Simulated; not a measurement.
**Nudged elastic band, with input and output: SiH₅O₄F**

System: SiH₅O₄F.
Method: RKS PBE0-D4/def2-SVP.

Figures and captions count atoms from 1; the log counts them from 0 in places.

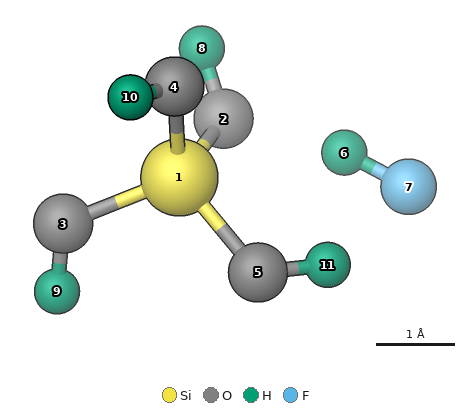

*The input geometry (ball-and-stick view, seen at a tilt; atoms are numbered from 1 in the order of the input).*

Bond lengths as drawn: F–H 0.95 Å, H–O 0.96 to 0.97 Å and O–Si 1.62 to 1.66 Å.

Key numbers:

| quantity | value |
| --- | --- |
| outcome | converged |
| barrier, forward | 0.773 eV |
| barrier, backward | 1.096 eV |
| dipole moment (one image of the band) | 2.58 D |
| hardware | 8 threads of Arm Neoverse V2, 23 GiB of memory available, shared host |
| wall time | 96 s (CPU time 11 min) |
| peak memory | 0.56 GiB |

Input:
```yaml
crystal:
  periodic: [false, false, false]
  atoms:
    - {symbol: Si, position_ang: [-0.489494, -0.252802, -0.113204]}
    - {symbol: O, position_ang: [0.207813, 1.252993, -0.119725]}
    - {symbol: O, position_ang: [-1.398706, -0.574438, -1.421859]}
    - {symbol: O, position_ang: [-1.491356, -0.225094, 1.166260]}
    - {symbol: O, position_ang: [0.745629, -1.296738, -0.077333]}
    - {symbol: H, position_ang: [1.765710, 1.138328, 0.393657]}
    - {symbol: F, position_ang: [2.581274, 0.754108, 0.689173]}
    - {symbol: H, position_ang: [-0.348143, 1.981227, 0.165473]}
    - {symbol: H, position_ang: [-0.940818, -0.920127, -2.189792]}
    - {symbol: H, position_ang: [-2.201576, -0.867826, 1.186930]}
    - {symbol: H, position_ang: [1.569566, -0.989630, 0.320219]}
basis:
  gaussian: {orbitals: def2-SVP}
hamiltonian: {xc: pbe0, dispersion: d4}
neb:
  images: 5
  climbing: true
  max_iterations: 40
  initial_path: idpp
  final_atoms:
    - {symbol: Si, position_ang: [-0.067461, -0.410121, -0.946404]}
    - {symbol: O, position_ang: [0.667992, 0.980234, 2.074552]}
    - {symbol: O, position_ang: [-0.863564, -1.827680, -0.958481]}
    - {symbol: O, position_ang: [-1.055521, 0.661859, -0.195081]}
    - {symbol: O, position_ang: [1.356653, -0.392809, -0.204946]}
    - {symbol: H, position_ang: [1.067653, 1.835185, 2.248956]}
    - {symbol: F, position_ang: [0.179324, 0.011030, -2.456691]}
    - {symbol: H, position_ang: [-0.133903, 1.158173, 1.562197]}
    - {symbol: H, position_ang: [-0.508777, -2.547924, -1.480618]}
    - {symbol: H, position_ang: [-1.996667, 0.548372, -0.339157]}
    - {symbol: H, position_ang: [1.354172, -0.016319, 0.695474]}
```

Run as:
```bash
dft run in.yaml --threads 8 --pin off --events-out ev --progress --plain --max-ram 19148MiB
```

Output:
```
Functional definition: PBE0
  name "PBE0"
  cite "Adamo & Barone, J. Chem. Phys. 110, 6158 (1999) doi:10.1063/1.478522"
  cite "Perdew, Burke & Ernzerhof, Phys. Rev. Lett. 77, 3865 (1996) doi:10.1103/PhysRevLett.77.3865"
  parent pbe
  parameter a = 0.25
  parameter kappa = 0.804
  parameter beta = 0.06672455060314922
  exchange = (1 - a)*pbe_x(kappa = kappa, mu = beta*pi^2/3) + a*exact_x
  correlation = pbe_c(beta = beta)
1138 factors; integrals over basis functions are off by at most 3.9e-4 eV
mean field evaluation 1: about -18832.1480 eV, gradient 8.6e1 eV
mean field evaluation 2: about -18824.3776 eV, gradient 1.1e2 eV
mean field evaluation 4: about -18844.0220 eV, gradient 2.3e0 eV
mean field evaluation 8: about -18844.0418 eV, gradient 1.0e-1 eV
mean field -18844.04185096 eV, -692.5057650726 hartree, gradient 3.8e-5 eV, S^2 0.000000; 0 other end points of the search recorded, 0 dependent functions left out
the calculation of the forces begins
reference -18844.04187382 eV, -692.5057659127 hartree; 30, 30 occupied and 83, 83 virtual orbitals, 1138 factors
1133 factors; integrals over basis functions are off by at most 1.2e-3 eV
mean field evaluation 16: about -18832.3289 eV, gradient 8.6e1 eV
mean field -18844.37046566 eV, -692.5178414398 hartree, gradient 5.0e-5 eV, S^2 0.000000; 0 other end points of the search recorded, 0 dependent functions left out
[... from here on the field's lines of each further geometry are left out, up to the last ...]
WARN: NEB end point (image 0): max|allowed force component| = 4.996e-1 eV/Å (the criterion of neb.relax_end_points is 1.000e-2). That is over neb.f_tol: it is no minimum, so the barrier can be far off. Relax it first
WARN: NEB end point (image 6): max|allowed force component| = 8.096e-1 eV/Å (the criterion of neb.relax_end_points is 1.000e-2). That is over neb.f_tol: it is no minimum, so the barrier can be far off. Relax it first
NEB iter   1: max|band force component| = 6.125e0 eV/Å  barrier→ = 7.8069 eV  barrier← = 8.1290 eV  Δτ_max = 0.2000 Å  (196 SCF iters)
NEB iter   2: max|band force component| = 4.122e0 eV/Å  barrier→ = 5.5598 eV  barrier← = 5.8819 eV  Δτ_max = 0.2000 Å  (169 SCF iters)
NEB iter   3: max|band force component| = 7.407e0 eV/Å  barrier→ = 3.6164 eV  barrier← = 3.9385 eV  Δτ_max = 0.1040 Å  (168 SCF iters)
NEB iter   4: max|band force component| = 3.448e0 eV/Å  barrier→ = 2.9528 eV  barrier← = 3.2749 eV  Δτ_max = 0.2000 Å  (143 SCF iters)
NEB iter   5: max|band force component| = 1.907e0 eV/Å  barrier→ = 2.0475 eV  barrier← = 2.3696 eV  Δτ_max = 0.2000 Å  (139 SCF iters)
NEB iter   6: max|band force component| = 1.726e0 eV/Å  barrier→ = 1.5230 eV  barrier← = 1.8451 eV  Δτ_max = 0.2000 Å  (140 SCF iters)
NEB iter   7: max|band force component| = 3.641e0 eV/Å  barrier→ = 1.2248 eV  barrier← = 1.5469 eV  Δτ_max = 0.1009 Å  (133 SCF iters)
NEB iter   8: max|band force component| = 9.245e-1 eV/Å  barrier→ = 1.0671 eV  barrier← = 1.3892 eV  Δτ_max = 0.2000 Å  (128 SCF iters)
NEB iter   9: max|band force component| = 4.362e-1 eV/Å  barrier→ = 0.8847 eV  barrier← = 1.2068 eV  CI = image 2  Δτ_max = 0.1998 Å  (130 SCF iters)
NEB iter  10: max|band force component| = 3.972e-1 eV/Å  barrier→ = 0.7949 eV  barrier← = 1.1170 eV  CI = image 2  Δτ_max = 0.0933 Å  (129 SCF iters)
NEB iter  11: max|band force component| = 2.305e-1 eV/Å  barrier→ = 0.7799 eV  barrier← = 1.1020 eV  CI = image 2  Δτ_max = 0.0661 Å  (126 SCF iters)
NEB iter  12: max|band force component| = 1.980e-1 eV/Å  barrier→ = 0.7745 eV  barrier← = 1.0966 eV  CI = image 2  Δτ_max = 0.2000 Å  (126 SCF iters)
NEB iter  13: max|band force component| = 6.509e-1 eV/Å  barrier→ = 0.7749 eV  barrier← = 1.0970 eV  CI = image 2  Δτ_max = 0.1017 Å  (135 SCF iters)
NEB iter  14: max|band force component| = 2.659e-1 eV/Å  barrier→ = 0.7740 eV  barrier← = 1.0961 eV  CI = image 2  Δτ_max = 0.1733 Å  (132 SCF iters)
NEB iter  15: max|band force component| = 2.987e-1 eV/Å  barrier→ = 0.7736 eV  barrier← = 1.0957 eV  CI = image 2  Δτ_max = 0.0850 Å  (127 SCF iters)
NEB iter  16: max|band force component| = 9.648e-2 eV/Å  barrier→ = 0.7736 eV  barrier← = 1.0957 eV  CI = image 2  Δτ_max = 0.0369 Å  (121 SCF iters)
NEB iter  17: max|band force component| = 1.402e-1 eV/Å  barrier→ = 0.7735 eV  barrier← = 1.0956 eV  CI = image 2  Δτ_max = 0.0185 Å  (121 SCF iters)
the calculation of the forces begins
reference -18844.39493892 eV, -692.5187408157 hartree; 30, 30 occupied and 83, 83 virtual orbitals, 1133 factors
these checks for a lower state are left out or cut short: stability, starts, cluster_reference, orbital_swaps, neighbouring_geometries, increment
1139 factors; integrals over basis functions are off by at most 1.1e-3 eV
mean field evaluation 1024: about -18843.1690 eV, gradient 5.4e0 eV
mean field -18843.26275083 eV, -692.4771336708 hartree, gradient 1.6e-6 eV, S^2 0.000000; 0 other end points of the search recorded, 0 dependent functions left out
the calculation of the forces begins
reference -18843.26277338 eV, -692.4771344996 hartree; 30, 30 occupied and 83, 83 virtual orbitals, 1139 factors
NEB iter  18: max|band force component| = 4.868e-2 eV/Å  barrier→ = 0.7735 eV  barrier← = 1.0956 eV  CI = image 2  CI's point: of a kind that is not told: the force calls were inconclusive, a negative curvature could not be distinguished from the path's own, the only one lies far off the path, or fixed occupations may fill a level only in part  Δτ_max = 0.0000 Å  (1086 SCF iters)
```

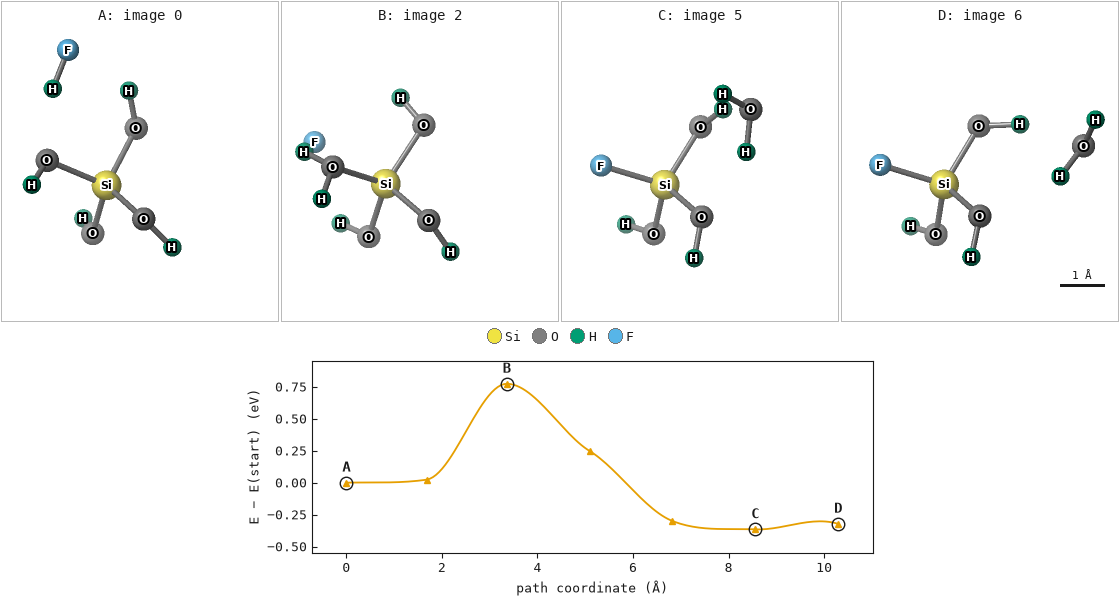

*Images of the last band (counted from 0; ball-and-stick, seen at a tilt) above the energy along the path; the line is a cubic interpolation that uses the forces.*

The highest image is number 2, 0.773 eV above the start and 1.096 eV above the end (the climbing image); the end lies 0.322 eV below the start. The path is 10.29 Å long. The band converged in 18 iterations. The end points carry forces over 0.1 eV/Å, so they aren't fully relaxed minima and the barriers are approximate.

```
WARN: NEB end point (image 6): the path dips 0.043346 eV below it before the top, so the barrier from the dip is that much higher. The path crosses a lower well, or the end point is a saddle point, which neb.relax_end_points tests for
Total energy: -18843.45206636 eV, -692.4840908881 hartree
Atom 0 at    -0.175825    -0.288262     0.117611 Å, force     0.001277     0.003664     0.007811 eV/Å
Atom 1 at     0.240921     1.391541     0.652879 Å, force     0.000615    -0.001250    -0.006987 eV/Å
Atom 2 at    -0.684553    -0.490702    -1.443655 Å, force     0.002391     0.001516    -0.000086 eV/Å
Atom 3 at    -1.636500    -0.254718     0.905570 Å, force     0.000897    -0.000069    -0.003897 eV/Å
Atom 4 at     0.714957    -1.408719     0.922836 Å, force    -0.000996     0.002213    -0.007163 eV/Å
Atom 5 at     1.068314     1.323499    -0.059439 Å, force    -0.004469     0.001792     0.003256 eV/Å
Atom 6 at     1.555571     0.336133    -0.717311 Å, force     0.002209    -0.002891     0.000587 eV/Å
Atom 7 at    -0.455925     2.055201     0.577427 Å, force    -0.000181    -0.000602     0.001155 eV/Å
Atom 8 at     0.052014    -0.456555    -2.063907 Å, force    -0.001352    -0.000745    -0.000053 eV/Å
Atom 9 at    -2.310162    -0.794112     0.482565 Å, force    -0.000846    -0.001051     0.003210 eV/Å
Atom 10 at     1.631087    -1.413304     0.625224 Å, force     0.000455    -0.002576     0.002167 eV/Å
Dipole moment:     0.012349     0.463377    -0.273394 e Å
```

The last band as extended XYZ (Å, eV, eV/Å):
```
11
Properties=species:S:1:pos:R:3:forces:R:3 image=0 energy=-18844.22554
Si   -0.4895   -0.2528   -0.1132    0.0033  -0.0741  -0.0017
O     0.2078    1.2530   -0.1197    0.3716   0.4271  -0.0283
O    -1.3987   -0.5744   -1.4219   -0.4164  -0.0606  -0.3984
O    -1.4914   -0.2251    1.1663   -0.2576   0.1380   0.4996
O     0.7456   -1.2967   -0.0773    0.3607  -0.4592  -0.0414
H     1.7657    1.1383    0.3937    0.0705  -0.0295  -0.0145
F     2.5813    0.7541    0.6892   -0.1706  -0.1035  -0.0239
H    -0.3481    1.9812    0.1655   -0.1156   0.1436   0.0557
H    -0.9408   -0.9201   -2.1898    0.0715  -0.0603  -0.1145
H    -2.2016   -0.8678    1.1869   -0.1076  -0.1020  -0.0009
H     1.5696   -0.9896    0.3202    0.1900   0.1803   0.0683
11
Properties=species:S:1:pos:R:3:forces:R:3 image=1 energy=-18844.20217
Si   -0.4999   -0.2483    0.1239   -0.0228  -0.0094  -0.0180
O     0.1629    1.2840    0.3156    0.0061  -0.0142  -0.0113
O    -0.9380   -0.5408   -1.4379   -0.0263   0.0193  -0.0114
O    -1.8785   -0.2587    1.0073   -0.0070  -0.0141   0.0169
O     0.6594   -1.2755    0.6407   -0.0021   0.0115  -0.0025
H     1.7254    1.1010    0.0228    0.0681  -0.0329  -0.0033
F     2.4937    0.5711   -0.1737    0.0006   0.0405   0.0308
H    -0.4312    2.0400    0.2925   -0.0008  -0.0008  -0.0090
H    -0.2670   -0.9389   -2.0000   -0.0034  -0.0130   0.0103
H    -2.5843   -0.8158    0.6674   -0.0102  -0.0078   0.0058
H     1.5574   -0.9180    0.5411   -0.0020   0.0209  -0.0083
11
Properties=species:S:1:pos:R:3:forces:R:3 image=2 energy=-18843.45204
Si   -0.1758   -0.2883    0.1176    0.0013   0.0037   0.0078
O     0.2409    1.3915    0.6529    0.0006  -0.0013  -0.0070
O    -0.6846   -0.4907   -1.4437    0.0024   0.0015  -0.0001
O    -1.6365   -0.2547    0.9056    0.0009  -0.0001  -0.0039
O     0.7150   -1.4087    0.9228   -0.0010   0.0022  -0.0072
H     1.0683    1.3235   -0.0594   -0.0045   0.0018   0.0033
F     1.5556    0.3361   -0.7173    0.0022  -0.0029   0.0006
H    -0.4559    2.0552    0.5774   -0.0002  -0.0006   0.0012
H     0.0520   -0.4566   -2.0639   -0.0014  -0.0007  -0.0001
H    -2.3102   -0.7941    0.4826   -0.0008  -0.0011   0.0032
H     1.6311   -1.4133    0.6252    0.0005  -0.0026   0.0022
11
Properties=species:S:1:pos:R:3:forces:R:3 image=3 energy=-18843.97755
Si   -0.0490   -0.3424   -0.1577    0.0178   0.0084  -0.0143
O     0.4684    1.3471    1.1543    0.0318  -0.0005   0.0624
O    -0.7061   -1.0287   -1.5354   -0.0126  -0.1205  -0.0133
O    -1.4967    0.0738    0.5599    0.0231   0.0619  -0.0494
O     0.7454   -1.4254    0.7910    0.0201   0.0266  -0.0374
H     0.9840    1.8850    0.5395   -0.0121   0.0934   0.0748
F     1.1205    0.5161   -0.9782   -0.0751   0.0317  -0.0561
H    -0.3991    1.7661    1.2458    0.0036  -0.0423   0.0832
H    -0.1319   -0.9263   -2.2994   -0.0282  -0.0952  -0.0276
H    -2.2180   -0.3541    0.0838    0.0198   0.0669  -0.0507
H     1.6821   -1.5112    0.5962    0.0118  -0.0305   0.0285
11
Properties=species:S:1:pos:R:3:forces:R:3 image=4 energy=-18844.52564
Si   -0.1099   -0.3897   -0.5169    0.0338   0.0433  -0.0446
O     0.8069    1.1891    1.6249    0.0267   0.0050   0.0319
O    -0.7431   -1.1857   -1.8002   -0.0231  -0.0464  -0.0144
O    -1.3773    0.3998    0.1883   -0.0077   0.0075  -0.0049
O     0.7071   -1.4165    0.4545    0.0204   0.0229  -0.0327
H     1.2021    1.7015    0.9080    0.0175  -0.0127   0.0371
F     0.9170    0.7426   -1.0731   -0.0489   0.0170  -0.0317
H    -0.1371    1.3912    1.5443    0.0147  -0.0605   0.0457
H    -0.1275   -1.6541   -2.3695   -0.0086  -0.0683  -0.0180
H    -2.2425    0.1521   -0.1526    0.0112   0.0243  -0.0211
H     1.1042   -0.9302    1.1921   -0.0361   0.0679   0.0528
11
Properties=species:S:1:pos:R:3:forces:R:3 image=5 energy=-18844.59098
Si   -0.0432   -0.4096   -0.7703    0.0007  -0.0040  -0.0022
O     0.6468    0.8901    2.1098   -0.0019  -0.0052   0.0050
O    -0.9083   -1.4253   -1.7185   -0.0012  -0.0022   0.0020
O    -1.1086    0.6164   -0.0213    0.0031  -0.0017  -0.0054
O     0.8563   -1.1468    0.3580    0.0049   0.0066  -0.0024
H     1.1967    1.6348    1.8409   -0.0025  -0.0006   0.0063
F     0.9069    0.4816   -1.7326   -0.0022  -0.0024  -0.0071
H    -0.1985    1.0442    1.6535   -0.0003  -0.0008  -0.0001
H    -0.4301   -1.9593   -2.3586   -0.0023  -0.0023   0.0011
H    -1.9023    0.8516   -0.5112    0.0017   0.0071   0.0022
H     0.9842   -0.5777    1.1502   -0.0001   0.0055   0.0004
11
Properties=species:S:1:pos:R:3:forces:R:3 image=6 energy=-18844.54764
Si    0.0290   -0.0595   -1.0315   -0.0940  -0.2701   0.3835
O     0.4543    0.0853    2.3446    0.0189  -0.3428  -0.1004
O    -0.9951   -1.1755   -1.6226   -0.4560  -0.3147  -0.1256
O    -0.8668    0.9138   -0.0619   -0.1634   0.3346   0.4506
O     1.2778   -0.6082   -0.1845    0.5138  -0.2373   0.2122
H     0.9643    0.7236    2.8482    0.0534   0.1690   0.0022
F     0.6124    0.7527   -2.2641    0.3581   0.5449  -0.8096
H    -0.1981    0.5971    1.8450   -0.0666   0.1297  -0.0964
H    -0.6891   -1.7527   -2.3230    0.0494  -0.0969  -0.1097
H    -1.7721    1.0722   -0.3354   -0.1628   0.0258  -0.0385
H     1.1833   -0.5488    0.7851   -0.0509   0.0578   0.2319
```
